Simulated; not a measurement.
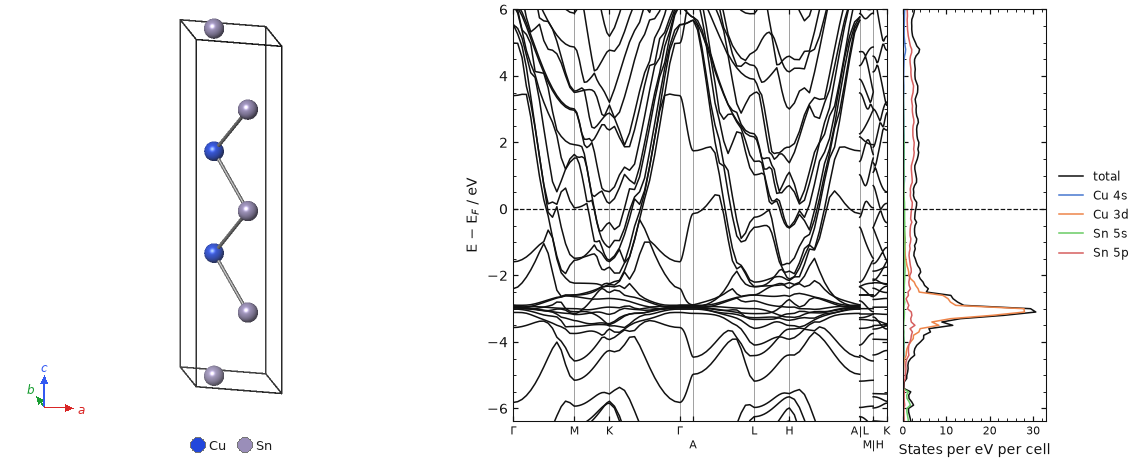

Band structure and density of states, beside the structure. Energies are counted from the Fermi level. The partial curves are projected on Löwdin-orthogonalised atomic shells.

The material is CuSn2, space group P-6m2 (No. 187), 6 atoms in the cell.

Level of theory: DFT PBE, scalar-relativistic, plane waves, PAW, no spin polarisation, 12×12×4 k mesh, 420 eV cutoff, Gaussian smearing of 0.1 eV.

**Does this material conduct, going by its bands?**

A metal: bands cross the Fermi level along this path.

**What is the density of states at the Fermi level?**

The density of states at the Fermi level is about 3 per eV and cell (mean within 0.25 eV), or 0.5 per atom.

**Which levels at L lie nearest to the Fermi level?**

At L the nearest levels lie 0.25 eV below and 1.03 eV above the Fermi level.

**Which states dominate at the Fermi level?**

By projected weight, the states within 0.3 eV of the Fermi level are Sn 5p (70 %) and Sn 5s (15 %).

The structure is an invented one, so it need not be a known or stable phase.

The PBE single point behind this (6 atoms in its input) took 92 s of wall time on one thread of Intel Xeon 6975P-C (Granite Rapids), with a peak memory of 0.91 GiB. The host was shared, so the time is rough. The program was a development build.
